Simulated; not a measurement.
# H_O in HfO₂: formation energy and charge states

H on an O site (H_O) in HfO₂ (P2₁/c), in a supercell of 96 atoms. The total energies were computed with HSE06, at geometries from r²SCAN. Formation energies are given with chemical potentials of the pure elements. For O that is the O-rich limit. Other conditions shift all charge states alike, by an amount that depends on the compounds of H too. The solid line is the lowest formation energy, dotted lines continue each charge state, and the slope is the charge.

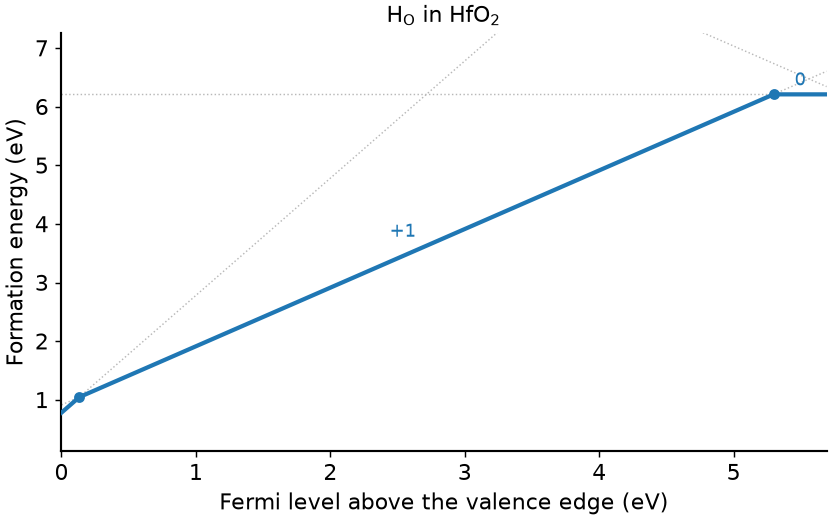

As the Fermi level rises through the gap, the lowest state goes +2 → +1 → 0. The transition levels are ε(+2/+1) = 0.13 eV and ε(+1/0) = 5.30 eV, counted from the valence edge. ε(+2/+1) lies so close to a band edge that a cell of 96 atoms can't tell it from a shallow level. ε(0/−1) lies less than 0.2 eV outside the gap, too little to rule it out inside.

| charge state | formation energy at the valence edge (eV) | at the conduction edge (eV) |
| --- | --- | --- |
| +2 | 0.78 | 12.16 |
| +1 | 0.91 | 6.60 |
| 0 | 6.21 | 6.21 |
| −1 | 12.03 | 6.34 |

Charge states from +2 to −1 were run. The corrections for finite cell size reach 0.10 eV. The gap is 5.69 eV in HSE06. The chemical potential of H is that of the pure element; where a compound with the host's elements holds it more firmly, the true limit is lower, which raises all these energies alike and leaves the levels alone.

Measured cost of this study's runs, whether or not they are used above, on shared hosts:

| run | level | formula | atoms | charge | k-mesh | cutoff | hardware | wall time |
| --- | --- | --- | --- | --- | --- | --- | --- | --- |
| SCF | HSE06 | Hf32HO63 | 96 | -1 | 1×1×1 | 420 eV | 1 × NVIDIA GB200 with 32 threads of Arm Neoverse V2 | 11 s |
| SCF and fields at the nuclei | HSE06, spin-polarised | Hf32HO63 | 96 | 0 | 1×1×1 | 420 eV | 1 × NVIDIA GB200 with 32 threads of Arm Neoverse V2 | 27 s |
| SCF | HSE06 | Hf32HO63 | 96 | +1 | 1×1×1 | 420 eV | 1 × NVIDIA GB200 with 32 threads of Arm Neoverse V2 | 10 s |
| SCF and fields at the nuclei | HSE06, spin-polarised | Hf32HO63 | 96 | +2 | 1×1×1 | 420 eV | 1 × NVIDIA GB200 with 32 threads of Arm Neoverse V2 | 27 s |
| SCF and bands | HSE06 | HfO2 | 12 | 0 | 2×2×2 | 420 eV | 1 × NVIDIA GB200 with 32 threads of Arm Neoverse V2 | 1.8 min |
| place-levels (post-processing) | HSE06 | Hf32HO63 | 96 | 0 | – | – | 32 threads of Arm Neoverse V2 | 0.24 s |

Each time is that of one step. Some steps read the files of earlier runs, which need not all be listed here.
